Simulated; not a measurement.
# Ta8NiN8: single-point calculation (part 1 of 3)

The run: single-point calculation of Ta8NiN8 (slab, 17 atoms in the cell). Method and program: DFT PBE, scalar-relativistic, plane waves, PAW, spin-polarised.

The structure derives from an entry of the Crystallography Open Database. It belongs to a series of runs on one base structure; here: Ni at a top N site. Figures and captions count atoms from 1; the log counts them from 0 in places.

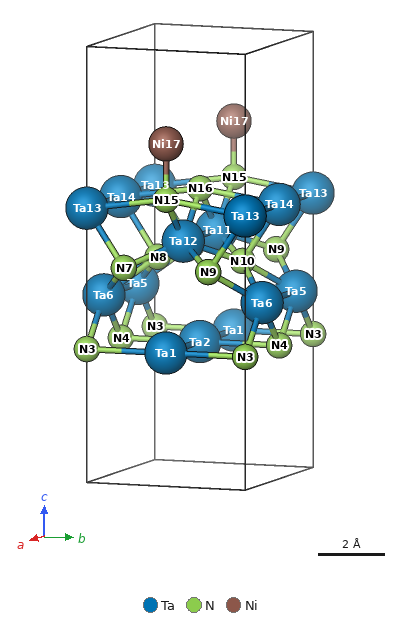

The input geometry (ball-and-stick view of the cell of the calculation, with the vacuum cut short, seen slightly off an axis; atoms are numbered from 1 in the order of the input). An atom can appear more than once, as a periodic image.

The input:
```yaml
crystal:
  lattice:
    - [5.816, 0.0, 0.0]
    - [0.0, 5.18499926, 0.0]
    - [0.0, 0.0, 24.4503409826]
  atoms:
    - { symbol: Ta, position: [0.0, 0.5, 0.368093026], spin: -0.57 }
    - { symbol: Ta, position: [0.5, 0.5, 0.368093026], spin: -0.6 }
    - { symbol: "N", position: [0.0, 0.0, 0.368093026] }
    - { symbol: "N", position: [0.5, 0.0, 0.368093026] }
    - { symbol: Ta, position: [0.25, 0.0, 0.4293101816] }
    - { symbol: Ta, position: [0.75, 0.0, 0.4293101816] }
    - { symbol: "N", position: [0.0, 0.23342183, 0.4728339862] }
    - { symbol: "N", position: [0.5, 0.231529415, 0.4724803687] }
    - { symbol: "N", position: [0.0, 0.76657817, 0.4728339862] }
    - { symbol: "N", position: [0.5, 0.768470585, 0.4724803687] }
    - { symbol: Ta, position: [0.2542076839, 0.5, 0.5018901241] }
    - { symbol: Ta, position: [0.7457923161, 0.5, 0.5018901241] }
    - { symbol: Ta, position: [0.0, 0.0, 0.5459082794] }
    - { symbol: Ta, position: [0.5, 0.0, 0.5461173473] }
    - { symbol: "N", position: [0.0, 0.5, 0.5615324015] }
    - { symbol: "N", position: [0.5, 0.5, 0.5615165692] }
    - { symbol: Ni, position: [0.0, 0.5, 0.6318843642], spin: 0.32 }
basis:
  ecutwfc: 420.0
  fft_grid_basis: typed
kpoints:
  mp_grid: { grid: [10, 12, 1] }
hamiltonian:
  xc: pbe
  pseudopotentials: { kind: paw }
scf:
  occupations: { method: gaussian, width: 0.05 }
output:
  forces: true
  eigenvalues: true
  populations: true
  band_densities:
    - { e_range: [-2.0, -1.0] }
    - { e_range: [-1.0, -0.5] }
    - { e_range: [-0.5, -0.25] }
    - { e_range: [-0.25, 0.0] }
    - { e_range: [0.0, 0.25] }
    - { e_range: [0.25, 0.5] }
    - { e_range: [0.5, 1.0] }
    - { e_range: [1.0, 1.5] }
  band_residual_tolerance: 1.0e-05
  write_potential: true
  elf: true
  write_density: true
  volumetric_format: npy
efield:
  axis: 3
  dipole_correction: true
  ramp_width: 0.04
magnetization:
  spin_polarized: true
checkpoint:
  read: start.run
  write: ck
  compress: false
  write_wavefunctions: false
  write_every: 100000
```

Hardware: 4 threads of Arm Neoverse V2, 24 GiB of memory available, shared host.

Command:
```bash
dft run input.yaml --threads 4 --pin off --max-ram 8847MiB --backend cpu --events-out ev --progress --plain --runs-dir out
```

What the program printed:
```
Warning: checkpoint.read: spin seed differs: saved 7b6150e4bcf7…, current f0dc3cdbb673…; the loaded state replaces the seed-built initial guess (but the starting_ns of a DFT+U solve that opens without the state's occupation matrices), so the run may converge into the producing seed's basin, or, where the symmetry group that follows from this deck's starting moments and starting_ns does not hold the saved magnetisation, lose that magnetisation at its first build. Where atoms have moved since the state was saved, this difference can also decide whether moments are moved with them. A self-consistent run of this deck without the state starts from its starting moments and, under a DFT+U term, its starting_ns
Engine: dft, aarch64-unknown-linux-gnu
Pseudopotentials: kind: paw
Pseudopotential: Ta, paw, valence charge 13, recommended cutoff 420 eV (normal), Ta.paw
Pseudopotential: N, paw, valence charge 5, recommended cutoff 420 eV (normal), N.paw
Pseudopotential: Ni, paw, valence charge 18, recommended cutoff 420 eV (normal), Ni.paw
Functional definition: PBE
  parameter kappa = 0.804
  parameter beta = 0.06672455060314922
  exchange = pbe_x(kappa = kappa, mu = beta*pi^2/3)
  correlation = pbe_c(beta = beta)
Crystal: 17 atoms, lattice volume = 737.323 Å³
Basis set: ecut = 420 eV, 14403 PW (Γ), exchange–correlation on 80×72×360 points (8 copies of the dense FFT grid, shifted against one another)
Bands: 99, of which v1, the nominal top of the filled ones, is band 81 counted from 1 (80 counted from 0)
Symmetry: 4 space group operations
k-points: 42 of 120
Non-local potential: Ta, projectors of the file, l = 0: 3, l = 1: 2, l = 2: 2, l = 3: 1
Non-local potential: N, projectors of the file, l = 0: 2, l = 1: 2, l = 2: 1
Non-local potential: Ni, projectors of the file, l = 0: 3, l = 1: 2, l = 2: 3, l = 3: 1
PAW form: soft (Blöchl's): semilocal exchange-correlation on the pseudo side does not see the compensation charge
PAW one-centre angular grid: Ta, 590 points (default); XC on 64 Gauss nodes
PAW one-centre angular grid: N, 110 points (default); XC on 64 Gauss nodes
PAW one-centre angular grid: Ni, 590 points (default); XC on 64 Gauss nodes
Initial density: read from a saved state, or passed on in memory by an earlier SCF of this step, an earlier step, the calling program or the single point that the run made first
Stability of the state it starts from, as read at its close in the collinear treatment: not read negative (Ritz values of 1 − χ₀K, real part plus size of imaginary part, from 0.55 to 0.78, by its mixing steps under the symmetry group of the SCF that read it); its run was given moments
Starting moments: Σ|m| = 1.49 μB on 3 of 17 sites; this step starts from the density that it was given
Initial wavefunctions: pseudopotential atomic-orbital guess
Functional: x = pbe(κ = 0.804, μ = 0.2195149727645171), c = pbe(β = 0.06672455060314922)
iter 1 solved again at ethr=1.45e-5 eV; its pass at ethr=3.10e-3 eV (dr2=2.35e-2 eV) is discarded
SCF iter   1: F=—  HF=-88367.097116 eV  |F-HF|=—  |Δ(HF+E_count)|=         —  Δρ=7.42e-4 (↑4.82e-4 ↓7.42e-4)  dr2=8.22e-3  dr2_m=1.97e-3  M=-1.383 μB ∫|m|=3.173 μB  β_m=1.20  ethr=1.45e-5  p=0.159 e·Å  D=3.91e-2 V/Å  ΔV_dip=-0.96 eV  dr2_dipole=1.87e-3  V_vac-E_F(+/−)=3.75/4.70 eV  ⟨swp⟩=3.9  Hψ=57203  notcnv=0
efield: sawtooth ramp at fractional position 0.9800 (handed on by an earlier solve), width 0.0400; the density the first Hamiltonian is built on has a dipole p = 0.159 e·Å; the dipole correction subtracts the counter field D = 3.91e-2 V/Å, which shifts the + side's vacuum level by -0.96 eV against the − side's; the planar-averaged density in the ramp window peaks in size at 3.7e-6 e/Å³
preconditioner: auto → LDOS  [metal: Δε(μ)=0.009 eV  Ē_g=7.112 eV  σ=0.050 eV  W_gap=0.10  n_scr=116 (ndim 8)  ℏωp=13.0 eV  f_vac=0.630  D(μ)=13.47/eV (n_scr^D=86)]
spin=Collinear: LDOS preconditioning applied to the charge; magnetization (m = ρ↑ − ρ↓) channel mixes plain (no charge-response kernel on spin).
SCF iter   2: F=—  HF=-88367.098811 eV  |F-HF|=—  |Δ(HF+E_count)|=   1.69e-3  Δρ=5.60e-4 (↑2.74e-4 ↓5.60e-4)  dr2=8.57e-3  dr2_m=3.33e-4  M=-1.374 μB ∫|m|=3.095 μB  β_m=0.42  ethr=5.07e-6  p=0.159 e·Å  D=3.89e-2 V/Å  ΔV_dip=-0.95 eV  dr2_dipole=1.78e-3  V_vac-E_F(+/−)=3.76/4.71 eV  ⟨swp⟩=2.0  Hψ=11383  notcnv=0
density mixer auto → msr1: a metal under ldos (density of states about μ 1.89 of a free-electron gas's, 116 screened modes)
SCF iter   3: F=—  HF=-88367.098875 eV  |F-HF|=—  |Δ(HF+E_count)|=   6.48e-5  Δρ=6.64e-4 (↑2.00e-4 ↓6.64e-4)  dr2=7.25e-3  dr2_m=6.36e-4  M=-1.379 μB ∫|m|=3.079 μB  β_m=0.71  ethr=5.07e-6  p=0.158 e·Å  D=3.88e-2 V/Å  ΔV_dip=-0.95 eV  dr2_dipole=1.28e-3  V_vac-E_F(+/−)=3.76/4.71 eV  ⟨swp⟩=1.0  Hψ=8317  notcnv=0
SCF iter   4: F=—  HF=-88367.098369 eV  |F-HF|=—  |Δ(HF+E_count)|=   5.06e-4  Δρ=6.83e-4 (↑1.62e-4 ↓6.83e-4)  dr2=5.76e-3  dr2_m=7.99e-4  M=-1.386 μB ∫|m|=3.046 μB  β_m=0.48  ethr=4.48e-6  p=0.158 e·Å  D=3.89e-2 V/Å  ΔV_dip=-0.95 eV  dr2_dipole=8.02e-4  V_vac-E_F(+/−)=3.77/4.72 eV  ⟨swp⟩=1.5  Hψ=8418  notcnv=0
SCF iter   5: F=—  HF=-88367.098722 eV  |F-HF|=—  |Δ(HF+E_count)|=   3.52e-4  Δρ=4.91e-4 (↑2.22e-4 ↓4.91e-4)  dr2=3.99e-3  dr2_m=2.68e-4  M=-1.388 μB ∫|m|=3.001 μB  β_m=0.65  ethr=3.56e-6  p=0.158 e·Å  D=3.89e-2 V/Å  ΔV_dip=-0.95 eV  dr2_dipole=4.71e-4  V_vac-E_F(+/−)=3.77/4.72 eV  ⟨swp⟩=2.0  Hψ=9166  notcnv=0
SCF iter   6: F=—  HF=-88367.098920 eV  |F-HF|=—  |Δ(HF+E_count)|=   1.99e-4  Δρ=2.80e-4 (↑1.46e-4 ↓2.80e-4)  dr2=3.67e-4  dr2_m=2.62e-4  M=-1.380 μB ∫|m|=2.960 μB  β_m=0.83  ethr=2.46e-6  p=0.159 e·Å  D=3.90e-2 V/Å  ΔV_dip=-0.95 eV  dr2_dipole=4.44e-5  V_vac-E_F(+/−)=3.77/4.73 eV  ⟨swp⟩=1.8  Hψ=9109  notcnv=0
SCF iter   7: F=—  HF=-88367.099796 eV  |F-HF|=—  |Δ(HF+E_count)|=   8.75e-4  Δρ=1.75e-4 (↑1.41e-4 ↓1.75e-4)  dr2=7.41e-5  dr2_m=1.24e-4  M=-1.368 μB ∫|m|=2.960 μB  β_m=0.91  ethr=2.27e-7  p=0.159 e·Å  D=3.89e-2 V/Å  ΔV_dip=-0.95 eV  dr2_dipole=5.78e-6  V_vac-E_F(+/−)=3.77/4.73 eV  ⟨swp⟩=2.4  Hψ=12648  notcnv=0
SCF iter   8: F=—  HF=-88367.100211 eV  |F-HF|=—  |Δ(HF+E_count)|=   4.16e-4  Δρ=7.95e-5 (↑6.76e-5 ↓7.95e-5)  dr2=1.62e-4  dr2_m=2.55e-5  M=-1.351 μB ∫|m|=2.961 μB  β_m=0.96  ethr=4.57e-8  p=0.158 e·Å  D=3.89e-2 V/Å  ΔV_dip=-0.95 eV  dr2_dipole=5.47e-5  V_vac-E_F(+/−)=3.77/4.73 eV  ⟨swp⟩=3.0  Hψ=15712  notcnv=0
SCF iter   9: F=—  HF=-88367.100284 eV  |F-HF|=—  |Δ(HF+E_count)|=   7.31e-5  Δρ=1.79e-4 (↑8.61e-5 ↓1.79e-4)  dr2=5.59e-4  dr2_m=2.93e-5  M=-1.337 μB ∫|m|=2.952 μB  β_m=0.94  ethr=4.57e-8  p=0.159 e·Å  D=3.91e-2 V/Å  ΔV_dip=-0.96 eV  dr2_dipole=8.13e-5  V_vac-E_F(+/−)=3.77/4.73 eV  ⟨swp⟩=2.3  Hψ=14846  notcnv=0  recentre
SCF iter  10: F=—  HF=-88367.100326 eV  |F-HF|=—  |Δ(HF+E_count)|=   4.19e-5  Δρ=6.51e-5 (↑6.51e-5 ↓5.36e-5)  dr2=1.22e-4  dr2_m=5.54e-6  M=-1.325 μB ∫|m|=2.935 μB  β_m=0.95  ethr=4.57e-8  p=0.159 e·Å  D=3.91e-2 V/Å  ΔV_dip=-0.96 eV  dr2_dipole=2.78e-5  V_vac-E_F(+/−)=3.77/4.73 eV  ⟨swp⟩=2.8  Hψ=13467  notcnv=0
SCF iter  11: F=—  HF=-88367.100359 eV  |F-HF|=—  |Δ(HF+E_count)|=   3.23e-5  Δρ=8.64e-5 (↑6.00e-5 ↓8.64e-5)  dr2=1.45e-4  dr2_m=2.30e-6  M=-1.318 μB ∫|m|=2.913 μB  β_m=0.76  ethr=4.57e-8  p=0.160 e·Å  D=3.92e-2 V/Å  ΔV_dip=-0.96 eV  dr2_dipole=9.84e-6  V_vac-E_F(+/−)=3.77/4.73 eV  ⟨swp⟩=2.6  Hψ=14441  notcnv=0  defer=1
SCF iter  12: F=—  HF=-88367.100353 eV  |F-HF|=—  |Δ(HF+E_count)|=   6.15e-6  Δρ=2.14e-5 (↑1.52e-5 ↓2.14e-5)  dr2=2.04e-6  dr2_m=1.51e-6  M=-1.317 μB ∫|m|=2.905 μB  β_m=0.86  ethr=4.57e-8  p=0.160 e·Å  D=3.92e-2 V/Å  ΔV_dip=-0.96 eV  dr2_dipole=1.50e-7  V_vac-E_F(+/−)=3.77/4.73 eV  ⟨swp⟩=2.0  Hψ=9330  notcnv=0  defer=1
SCF iter  13: F=—  HF=-88367.100358 eV  |F-HF|=—  |Δ(HF+E_count)|=   5.09e-6  Δρ=1.45e-5 (↑4.15e-6 ↓1.45e-5)  dr2=2.09e-6  dr2_m=5.01e-7  M=-1.318 μB ∫|m|=2.901 μB  β_m=0.93  ethr=1.26e-9  p=0.160 e·Å  D=3.92e-2 V/Å  ΔV_dip=-0.96 eV  dr2_dipole=3.63e-7  V_vac-E_F(+/−)=3.77/4.73 eV  ⟨swp⟩=3.0  Hψ=16955  notcnv=0  defer=1
SCF iter  14: F=—  HF=-88367.100359 eV  |F-HF|=—  |Δ(HF+E_count)|=   1.83e-6  Δρ=8.59e-6 (↑5.48e-6 ↓8.59e-6)  dr2=9.99e-7  dr2_m=4.49e-8  M=-1.318 μB ∫|m|=2.897 μB  β_m=0.81  ethr=1.26e-9  p=0.160 e·Å  D=3.91e-2 V/Å  ΔV_dip=-0.96 eV  dr2_dipole=1.35e-8  V_vac-E_F(+/−)=3.77/4.73 eV  ⟨swp⟩=2.4  Hψ=14787  notcnv=0  defer=1
SCF iter  15: F=—  HF=-88367.100360 eV  |F-HF|=—  |Δ(HF+E_count)|=   1.51e-7  Δρ=4.12e-6 (↑1.69e-6 ↓4.12e-6)  dr2=2.12e-7  dr2_m=2.22e-8  M=-1.318 μB ∫|m|=2.897 μB  β_m=0.91  ethr=6.17e-10  p=0.160 e·Å  D=3.92e-2 V/Å  ΔV_dip=-0.96 eV  dr2_dipole=2.08e-8  V_vac-E_F(+/−)=3.77/4.73 eV  ⟨swp⟩=2.0  Hψ=9661  notcnv=0  defer=1
SCF iter  16: F=—  HF=-88367.100360 eV  |F-HF|=—  |Δ(HF+E_count)|=   1.37e-7  Δρ=5.33e-6 (↑2.72e-6 ↓5.33e-6)  dr2=4.93e-7  dr2_m=1.82e-8  M=-1.318 μB ∫|m|=2.896 μB  β_m=0.81  ethr=6.17e-11  p=0.160 e·Å  D=3.92e-2 V/Å  ΔV_dip=-0.96 eV  dr2_dipole=4.77e-8  V_vac-E_F(+/−)=3.77/4.73 eV  ⟨swp⟩=24.5  Hψ=75480  notcnv=0
SCF iter  17: F=—  HF=-88367.100360 eV  |F-HF|=—  |Δ(HF+E_count)|=   2.61e-8  Δρ=1.74e-6 (↑8.83e-7 ↓1.74e-6)  dr2=5.09e-8  dr2_m=3.23e-9  M=-1.318 μB ∫|m|=2.896 μB  β_m=0.81  ethr=6.17e-11  p=0.160 e·Å  D=3.92e-2 V/Å  ΔV_dip=-0.96 eV  dr2_dipole=6.81e-9  V_vac-E_F(+/−)=3.77/4.73 eV  ⟨swp⟩=13.7  Hψ=65573  notcnv=0
SCF iter  18: F=-88367.100360 eV  HF=-88367.100360 eV  |F-HF|=2.66e-9  |Δ(HF+E_count)|=   3.29e-8  Δρ=8.86e-7 (↑4.23e-7 ↓8.86e-7)  dr2=8.38e-9  dr2_m=1.17e-9  M=-1.318 μB ∫|m|=2.896 μB  ethr=3.14e-11  p=0.160 e·Å  D=3.92e-2 V/Å  ΔV_dip=-0.96 eV  dr2_dipole=5.44e-10  V_vac-E_F(+/−)=3.77/4.73 eV  ⟨swp⟩=15.0  Hψ=60378  notcnv=0
SCF 1 converged in 18 iterations: F = -88367.100360 eV  dr2 = 8.38e-9
  greatest PAW one-centre occupation: 1.002 electrons in one spin orbital (limit 2), on the Ni atom at site 16 (counted from 0), in its partial waves of l = 1
Initial wavefunctions: those read from a saved state, or passed on in memory by an earlier step or the calling program
iter 1 solved again at ethr=5.18e-12 eV; its pass at ethr=6.17e-7 eV (dr2=8.38e-9 eV) is discarded
```

The run behind this (17 atoms in its input) took 12 min of wall time on 4 threads of Arm Neoverse V2. The machine was shared with other jobs. The program was a development build.
